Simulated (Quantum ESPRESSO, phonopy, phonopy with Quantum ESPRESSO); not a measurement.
# BaO (Fm-3m): phonons against volume, part 8 of 8

Wanted: mode Grüneisen parameters of BaO and a free-energy fit over volumes.

Quantum ESPRESSO 7.5; DFT PBE, scalar-relativistic, plane waves, GBRV ultrasoft pseudopotentials.

So far. Step 25 (Self-consistent run, V/V0 1.045): The run ends at a pressure of -2.76 GPa. Step 26 (Zone-centre response): The Born charges sum to zero within 0.0014 e; the rest is removed before use. Acoustic frequencies in this log differ from zero by the error of the sum rule, which ph.x does not impose.

The database entry behind the starting cell differs from later determinations by our own check (about 0.7 % short), so it need not match the best structure at ambient conditions.

### Step 27. A displaced supercell

One atom (for the harmonic constants) or a pair of atoms (for the cubic ones) is moved by a few hundredths of an ångström; the forces on all atoms give a column of force constants. The threshold is tight because the forces are small.

System of this step: BaO. Symmetry: Imm2, No. 44, orthorhombic system. The conventional cell has a = 8.028 Å, b = 11.354 Å, c = 8.028 Å, α = 90.00°, β = 90.00°, γ = 90.00°. Nearest to Ba lie 6 O at 2.82 to 2.85 Å. Nearest to Ba lie 6 O at 2.84 Å. Ba has 6 O at 2.84 Å nearest. O has 6 Ba at 2.84 Å nearest. Farther neighbours and most contacts between anions are not listed.

File disp-00001.in:

```
&control
   calculation = 'scf'
   prefix = 'x'
   outdir = './tmp'
   pseudo_dir = './pseudo'
   tprnfor = .true.
   disk_io = 'none'
/
&system
   ibrav = 0
   nat = 16
   ntyp = 2
   ecutwfc = 45.0
   ecutrho = 270.0
   occupations = 'fixed'
   nbnd = 66
/
&electrons
   conv_thr = 1.0d-11
   mixing_beta = 0.7
   electron_maxstep = 100
/
ATOMIC_SPECIES
 Ba    137.3270  Ba.upf
 O      15.9990  O.upf
CELL_PARAMETERS angstrom
     0.000000000    5.676817710    5.676817710
     5.676817710    0.000000000    5.676817710
     5.676817710    5.676817710    0.000000000
ATOMIC_POSITIONS crystal
 Ba     0.002491208   0.000000000   0.000000000
 Ba     0.500000000   0.000000000   0.000000000
 Ba     0.000000000   0.500000000   0.000000000
 Ba     0.500000000   0.500000000   0.000000000
 Ba     0.000000000   0.000000000   0.500000000
 Ba     0.500000000   0.000000000   0.500000000
 Ba     0.000000000   0.500000000   0.500000000
 Ba     0.500000000   0.500000000   0.500000000
 O      0.250000000   0.250000000   0.250000000
 O      0.750000000   0.250000000   0.250000000
 O      0.250000000   0.750000000   0.250000000
 O      0.750000000   0.750000000   0.250000000
 O      0.250000000   0.250000000   0.750000000
 O      0.750000000   0.250000000   0.750000000
 O      0.250000000   0.750000000   0.750000000
 O      0.750000000   0.750000000   0.750000000
K_POINTS automatic
 3 3 3 0 0 0
```

On the command line:

```bash
OMP_NUM_THREADS=1 mpirun -n 4 pw.x -nk 4 -in disp-00001.in > disp-00001.out
```

The program printed:

```text
[banner, memory and clock lines left out]
Program PWSCF v.7.5

     Message from routine setup:
     using ibrav=0 with symmetry is DISCOURAGED, use correct ibrav instead

     G-vector sticks info

     bravais-lattice index     =            0
     lattice parameter (alat)  =      15.1712  a.u.
     unit-cell volume          =    2469.1157 (a.u.)^3
     number of atoms/cell      =           16
     number of atomic types    =            2
     number of electrons       =       128.00
[...]
atom    1 type  1   force =    -0.00000000   -0.00219913   -0.00219913
     atom    2 type  1   force =    -0.00000000    0.00145617    0.00145617
     atom    3 type  1   force =     0.00093161   -0.00015003    0.00052436
[...]
atom   15 type  2   force =    -0.00000342    0.00016581    0.00016581
     atom   16 type  2   force =     0.00000363   -0.00008464   -0.00008464

     Total force =     0.004424     Total SCF correction =     0.000001
     Message from routine punch:
     Nothing written, as per user request (disk_io='none')
[key lines of the parts left out:]
!    total energy              =    -822.39389735 Ry
convergence has been achieved in  20 iterations
```

It took 2.5 min on 4 MPI ranks of Arm Neoverse V1, shared host; 10 min of CPU time.

### Step 28. Phonons, V/V0 1.045

This step: DFT PBE, scalar-relativistic, plane waves, GBRV ultrasoft pseudopotentials (phonopy with Quantum ESPRESSO 4.10.0 / 7.5).

Elapsed: 2.5 min, on 8 threads.

No mode is imaginary beyond numerical noise along the path. The highest zone-centre mode (no LO–TO term) moved by -44.9 % for a volume change of +4.5 %.

The time given is that of the 2 pw.x runs on displaced cells behind this step.

### Step 29. Ground state at this cell, V/V0 1.06

A tight ground state at this cell gives the energy of this member; its pressure is the stress at this cutoff, which can carry an offset from the finite basis.

This step: DFT PBE, scalar-relativistic, plane waves, GBRV ultrasoft pseudopotentials (Quantum ESPRESSO 7.5).

System of this step: BaO. Symmetry: Fm-3m, No. 225, cubic system. Conventional cell: a = 5.704 Å, b = 5.704 Å, c = 5.704 Å, α = 90.00°, β = 90.00°, γ = 90.00°. Nearest to Ba lie 6 O at 2.85 Å. O has 6 Ba at 2.85 Å nearest. Farther neighbours and most contacts between anions are not listed.

File scf.in:

```
&control
   calculation = 'scf'
   prefix = 'x'
   outdir = './tmp'
   pseudo_dir = './pseudo'
   tprnfor = .true.
   tstress = .true.
/
&system
   ibrav = 0
   nat = 2
   ntyp = 2
   ecutwfc = 45.0
   ecutrho = 270.0
   occupations = 'fixed'
   nbnd = 10
/
&electrons
   conv_thr = 1.0d-12
   mixing_beta = 0.7
   electron_maxstep = 100
/
ATOMIC_SPECIES
 Ba    137.3270  Ba.upf
 O      15.9990  O.upf
CELL_PARAMETERS angstrom
     0.000000000    2.851925292    2.851925292
     2.851925292    0.000000000    2.851925292
     2.851925292    2.851925292    0.000000000
ATOMIC_POSITIONS crystal
 Ba     0.000000000   0.000000000   0.000000000
 O      0.500000000   0.500000000   0.500000000
K_POINTS automatic
 8 8 8 0 0 0
```

On the command line:

```bash
OMP_NUM_THREADS=1 mpirun -n 8 pw.x -nk 8 -in scf.in > scf.out
```

The program printed:

```text
[banner, memory and clock lines left out]
Program PWSCF v.7.5

     Message from routine setup:
     using ibrav=0 with symmetry is DISCOURAGED, use correct ibrav instead

     G-vector sticks info

     bravais-lattice index     =            0
     lattice parameter (alat)  =       7.6217  a.u.
     unit-cell volume          =     313.0697 (a.u.)^3
     number of atoms/cell      =            2
     number of atomic types    =            2
     number of electrons       =        16.00
[...]
Total force =     0.000000     Total SCF correction =     0.000000

     Computing stress (Cartesian axis) and pressure

     negative rho (up, down):  8.698E-02 0.000E+00
          total   stress  (Ry/bohr**3)                   (kbar)     P=      -35.33
  -0.00024018   0.00000000  -0.00000000          -35.33        0.00       -0.00
   0.00000000  -0.00024018  -0.00000000            0.00      -35.33       -0.00
  -0.00000000  -0.00000000  -0.00024018           -0.00       -0.00      -35.33

     XML data file, charge density, pseudopotentials, collected wavefunctions
[key lines of the parts left out:]
!    total energy              =    -102.79831626 Ry
convergence has been achieved in  16 iterations
```

The job ended after 4.5 s (8 MPI ranks; 36 s of CPU time).

The run ends at a pressure of -3.53 GPa.

### Step 30. Born charges and dielectric tensor

In a polar crystal the Born charges and ε∞ give the long-range dipole term that a finite supercell misses. They are those of this k-mesh and were not tested on a denser one; where the gap is small they converge slowly, and the LO modes with them.

File ph.in:

```
phonons
&inputph
   prefix = 'x'
   outdir = './tmp'
   fildyn = 'x.dyn'
   tr2_ph = 1.0d-18
   epsil = .true.
/
0.000000000 0.000000000 0.000000000
```

scf.in is that of step 29.

On the command line:

```bash
OMP_NUM_THREADS=1 mpirun -n 8 ph.x -nk 8 -in ph.in > ph.out
```

The program printed:

```text
[banner, memory and clock lines left out]
Program PHONON v.7.5

     ./tmp/x.save/

     IMPORTANT: XC functional enforced from input :
     Exchange-correlation= PBE
                           (   1   4   3   4   0   0   0)
     Any further DFT definition will be discarded
     Please, verify this is what you really want

     G-vector sticks info

     Check: negative core charge=   -0.000002

     negative rho (up, down):  8.698E-02 0.000E+00
     Reading collected, re-writing distributed wavefunctions in ./tmp/

     Number and degeneracy of irreps per q-point
[...]
freq (    1) =      -0.048699 [THz] =      -1.624432 [cm-1]
     freq (    2) =      -0.048699 [THz] =      -1.624432 [cm-1]
     freq (    3) =      -0.048699 [THz] =      -1.624432 [cm-1]
     freq (    4) =       0.748748 [THz] =      24.975558 [cm-1]
     freq (    5) =       0.748748 [THz] =      24.975558 [cm-1]
     freq (    6) =       0.748748 [THz] =      24.975558 [cm-1]
 **************************************************************************

     Mode symmetry, O_h (m-3m)  point group:

     freq (   1-   3) =         -1.6  [cm-1]   --> T_1u G_15  G_4- I
     freq (   4-   6) =         25.0  [cm-1]   --> T_1u G_15  G_4- I
```

It took 57 s on 8 MPI ranks; 7.5 min of CPU time.

The Born charges sum to zero within 0.0014 e; the rest is removed before use. Acoustic frequencies in this log differ from zero by the error of the sum rule, which ph.x does not impose.

### Step 31. A displaced supercell

One atom (for the harmonic constants) or a pair of atoms (for the cubic ones) is moved by a few hundredths of an ångström; the forces on all atoms give a column of force constants. The threshold is tight because the forces are small.

System of this step: BaO. Symmetry: Imm2, No. 44, orthorhombic system. Conventional cell: a = 8.066 Å, b = 11.408 Å, c = 8.066 Å, α = 90.00°, β = 90.00°, γ = 90.00°. Nearest to Ba lie 6 O at 2.84 to 2.87 Å. Nearest to Ba lie 6 O at 2.85 Å. Ba has 6 O at 2.85 Å nearest. O has 6 Ba at 2.85 Å nearest. Farther neighbours and most contacts between anions are not listed.

disp-00001.in: that of step 27 with these lines changed.

```diff
@@ -26,7 +26,7 @@
 CELL_PARAMETERS angstrom
-     0.000000000    5.676817710    5.676817710
-     5.676817710    0.000000000    5.676817710
-     5.676817710    5.676817710    0.000000000
+     0.000000000    5.703850583    5.703850583
+     5.703850583    0.000000000    5.703850583
+     5.703850583    5.703850583    0.000000000
 ATOMIC_POSITIONS crystal
- Ba     0.002491208   0.000000000   0.000000000
+ Ba     0.002479401   0.000000000   0.000000000
  Ba     0.500000000   0.000000000   0.000000000
```

On the command line:

```bash
OMP_NUM_THREADS=1 mpirun -n 4 pw.x -nk 4 -in disp-00001.in > disp-00001.out
```

The program printed:

```text
[banner, memory and clock lines left out]
Program PWSCF v.7.5

     Message from routine setup:
     using ibrav=0 with symmetry is DISCOURAGED, use correct ibrav instead

     G-vector sticks info

     bravais-lattice index     =            0
     lattice parameter (alat)  =      15.2434  a.u.
     unit-cell volume          =    2504.5576 (a.u.)^3
     number of atoms/cell      =           16
     number of atomic types    =            2
     number of electrons       =       128.00
[...]
atom    1 type  1   force =    -0.00000000   -0.00209739   -0.00209739
     atom    2 type  1   force =    -0.00000000    0.00142338    0.00142338
     atom    3 type  1   force =     0.00091383   -0.00014574    0.00050936
[...]
atom   15 type  2   force =    -0.00000361    0.00017462    0.00017462
     atom   16 type  2   force =     0.00000355   -0.00008332   -0.00008332

     Total force =     0.004290     Total SCF correction =     0.000002
     Message from routine punch:
     Nothing written, as per user request (disk_io='none')
[key lines of the parts left out:]
!    total energy              =    -822.38643096 Ry
convergence has been achieved in  18 iterations
```

It took 2.4 min on 4 MPI ranks.

### Step 32. Phonons, V/V0 1.06

This step: DFT PBE, scalar-relativistic, plane waves, GBRV ultrasoft pseudopotentials (phonopy with Quantum ESPRESSO 4.10.0 / 7.5).

It took 2.4 min on 8 threads; 19 min of CPU time.

Phonopy, LO-TO term from ph.x's tensors. Phonon branches along the path, in cm⁻¹:

```
    point  branch 1  branch 2  branch 3  branch 4  branch 5  branch 6
        Γ         0         0         0        25        25       359
        X        56        56        79       107       107       199
        U        61        89        94       122       198       201
jump to K        61        89        94       122       198       201
        Γ         0         0         0        25        25       359
        L        47        47       148       175       175       345
        W        80        85        85       165       182       182
        X        56        56        79       107       107       199
```

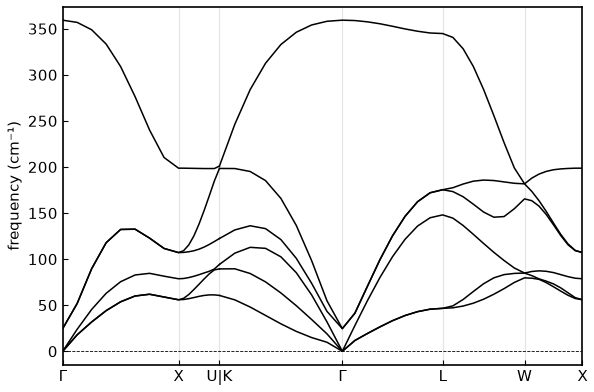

Phonon branches along the path.

No mode is imaginary beyond numerical noise along the path. The highest zone-centre mode (no LO–TO term) moved by -71.2 % for a volume change of +6.0 %.

The time given is that of the 2 pw.x runs on displaced cells behind this step.

### Step 33. How the modes move with volume

This step: DFT PBE, scalar-relativistic, plane waves, GBRV ultrasoft pseudopotentials (phonopy 4.10.0).

Numbers from this step:

| Item | Value |
| --- | --- |
| share of modes with a negative Grüneisen parameter | 0.006 |

Mean Grüneisen, by row:

```csv
T (K),heat-capacity-weighted mean,root mean square
50,2.333,2.484
100,2.212,2.37
200,2.114,2.284
300,2.086,2.26
500,2.07,2.245
800,2.064,2.24
```

The mean mode Grueneisen parameter by wavenumber:

```csv
wavenumber (cm⁻¹),mean mode Grueneisen parameter
6,-
32,3.62
45,3.34
70,1.91
96,2.17
122,2.68
134,2.32
160,2.45
186,2.07
198,1.54
224,0.828
250,0.907
262,1.05
288,1.05
314,1.05
339,1.08
352,1.1
377,1.11
```

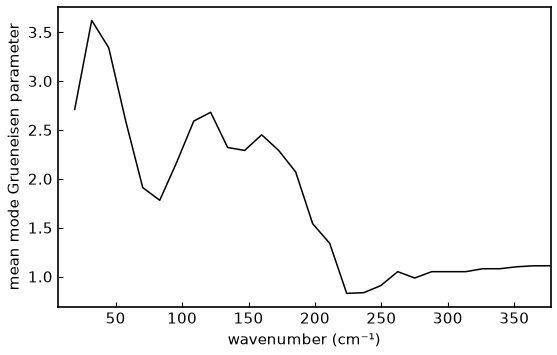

Mean mode Grueneisen parameter, plotted against wavenumber.

Volume series, by row:

```csv
V/V0,V (Å³/atom),pressure (GPa),E - E0 (meV/atom),gap (eV),zero-point energy (meV/atom),lowest on the path (cm⁻¹),highest at Gamma without the LO-TO term (cm⁻¹)
0.97,21.23,2.253,4.708,2.04,29.7,0,105.6
0.985,21.55,1.074,1.207,2.09,28.91,0,95.98
1,21.88,-0.01,0,2.136,28.14,0,85.7
1.015,22.21,-1.006,0.937,2.179,27.38,0,74.76
1.03,22.54,-1.92,3.831,2.219,26.55,0,62.17
1.045,22.87,-2.761,8.519,2.256,25.76,0,47.23
1.06,23.2,-3.533,14.87,2.291,24.91,0,24.65
```

The optical frequency at Gamma without the LO-TO term, mode 4 by V/V0:

```
  V/V0  optical frequency at Gamma without the LO-TO term, mode 4 (cm⁻¹)
0.9700                                                               106
0.9850                                                              96.0
1.0000                                                              85.7
1.0150                                                              74.8
1.0300                                                              62.2
1.0450                                                              47.2
1.0600                                                              24.6
```

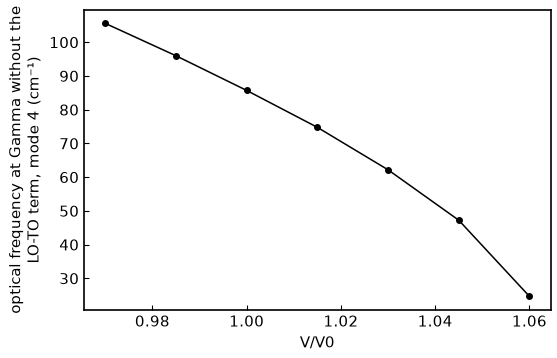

Optical frequency at Gamma without the LO-TO term, mode 4 against V/V0.

Grüneisen at points, by row:

| point | branch | frequency (cm⁻¹) | mode Grüneisen parameter |
| --- | --- | --- | --- |
| Γ | 4 | 85.7 | 8.22 |
| Γ | 6 | 384 | 1.12 |
| X | 1 | 81.4 | 1.15 |
| X | 3 | 115.1 | 4.71 |
| X | 4 | 118.8 | 3.15 |
| X | 6 | 192.1 | -0.79 |
| U | 1 | 72.4 | 1.3 |
| U | 2 | 107.6 | 1.82 |
| U | 3 | 115.3 | 3.03 |
| U | 4 | 145.3 | 2.83 |
| U | 5 | 203.3 | 0.48 |
| U | 6 | 218.1 | 1.36 |
| K | 1 | 72.4 | 1.3 |
| K | 2 | 107.6 | 1.82 |
| K | 3 | 115.3 | 3.03 |
| K | 4 | 145.3 | 2.83 |
| K | 5 | 203.3 | 0.48 |
| K | 6 | 218.1 | 1.36 |
| L | 1 | 56.8 | 2.98 |
| L | 3 | 156.7 | 0.96 |
| L | 4 | 203.9 | 2.33 |
| L | 6 | 368.8 | 1.13 |
| W | 1 | 88.2 | 1.65 |
| W | 2 | 107.8 | 2.61 |
| W | 4 | 187.6 | 1.94 |
| W | 5 | 190.2 | 0.93 |

### Step 34. Quasi-harmonic fit by phonopy

This step gave:

```yaml
volume_expansion_coefficient_at_300_k: 81.08 1e-6/K
isothermal_bulk_modulus_at_300_k: 53.09 GPa
c_p_at_300_k: 25.13 J/mol-atom/K
grueneisen_parameter_at_300_k: 2.446
```

Table of energy (each curve on its own zero) by volume; values in meV/atom:

| volume (Å³/atom) | static | F at 0 K | F at 300 K | F at 1300 K |
| --- | --- | --- | --- | --- |
| 21.227 | 4.71 | 7.07 | 12.6 | 37.5 |
| 21.555 | 1.21 | 2.78 | 6.72 | 24.3 |
| 21.883 | 0 | 0.8 | 3.08 | 12.9 |
| 22.211 | 0.94 | 0.98 | 1.44 | 3.16 |
| 22.540 | 3.83 | 3.05 | 1.43 | -6.12 |
| 22.868 | 8.52 | 6.94 | 3.03 | -14.4 |
| 23.196 | 14.9 | 12.4 | 5.8 | -23.2 |

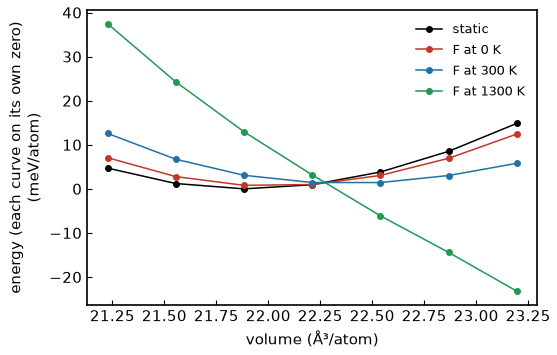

Energy (each curve on its own zero), plotted against volume.

Phonopy-qha, vinet fit of F(V) at each temperature; no electronic free energy. Qha vinet, by row:

```csv
T (K),fitted volume (Å³/atom),alpha_V (1e-6/K),B_T (GPa),C_P (J/mol-atom/K),Grueneisen
75,22.05,38.15,65.42,14.16,2.342
100,22.07,46.89,64.39,17.42,2.327
125,22.1,53.07,63.25,19.6,2.317
150,22.13,57.86,62.03,21.11,2.316
175,22.17,61.93,60.74,22.19,2.323
200,22.2,65.66,59.37,23.02,2.337
225,22.24,69.28,57.92,23.67,2.357
250,22.28,72.98,56.39,24.21,2.382
275,22.32,76.87,54.78,24.69,2.412
300,22.36,81.08,53.09,25.13,2.446
325,22.41,85.71,51.3,25.55,2.485
350,22.46,90.89,49.43,25.97,2.529
375,22.51,96.77,47.45,26.41,2.578
400,22.57,103.5,45.37,26.89,2.633
425,22.63,111.4,43.18,27.43,2.695
450,22.7,120.7,40.88,28.06,2.763
475,22.77,131.8,38.44,28.8,2.84
500,22.85,145.3,35.88,29.7,2.926
525,22.93,162,33.17,30.84,3.024
```

The volume expansion coefficient, phonopy-qha, Vinet by temperature:

```csv
temperature (K),"volume expansion coefficient, phonopy-qha, Vinet (1e-6/K)"
75,38.1
100,46.9
125,53.1
150,57.9
175,61.9
200,65.7
225,69.3
250,73.0
275,76.9
300,81.1
325,85.7
350,90.9
375,96.8
400,104
425,111
450,121
475,132
500,145
525,162
```

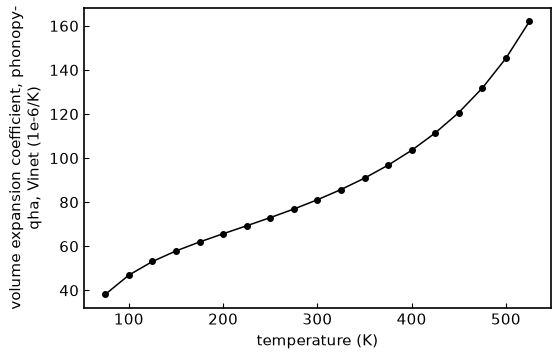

Volume expansion coefficient, phonopy-qha, Vinet against temperature.

The fit gives a volume expansion of 81.1 × 10⁻⁶/K at 300 K.

### Step 35. What came out

```json
{
  "volume expansion coefficient at 300 K": "81.08 1e-6/K",
  "isothermal bulk modulus at 300 K": "53.09 GPa",
  "C_P at 300 K": "25.13 J/mol-atom/K",
  "Grüneisen parameter at 300 K": "2.446",
  "mean mode Grüneisen parameter at 300 K": "2.09"
}
```

Near room temperature BaO expands by 81.1 × 10⁻⁶/K in volume by PBE, with C_P = 25.1 J/(mol K) per mole of atoms and B_T = 53.1 GPa. The q-mesh is coarse, and the expansion can converge slowly with it. Between 300 and 525 K the bulk modulus falls by 38 % and the Grüneisen parameter grows; in this range the quasi-harmonic approximation, which lacks anharmonicity at fixed volume, tends to overshoot. The table stops at 525 K because beyond it the fitted volume comes within 1 % of the largest computed cell, where the fit loses its support. C_P at room temperature is 101 % of the classical 3R an atom. The heat-capacity-weighted Grüneisen parameter goes from 2.33 at 50 K to 2.06 at 800 K. Weighting γ by the density of states and each mode's heat capacity at 300 K, modes below 130 cm⁻¹ give about 56 % of the sum of γC that drives the expansion, those up to 260 cm⁻¹ 38 % and the rest 6 %. Among the labelled points γ is largest for branch 4 at Γ (85.7 cm⁻¹, 8.2) and most negative for branch 6 at X (192 cm⁻¹, -0.79). The supercell is small: only its own wavevectors are exact, and branches between them are interpolated and can be misplaced.

[Logs are printed without paths, hosts, clocks, repeated set-up lines and the standing remarks that a program may print on its own settings, such as how far it seeks lower states.]

[Hosts, paths, dates, database ids (printed as entryN), source tags and the programs' standing remarks are cut or masked in the printed files.]

[A step with changed settings may run another functional than the one named; its input shows which.]

[Of the runs on displaced cells, only some may be shown.]
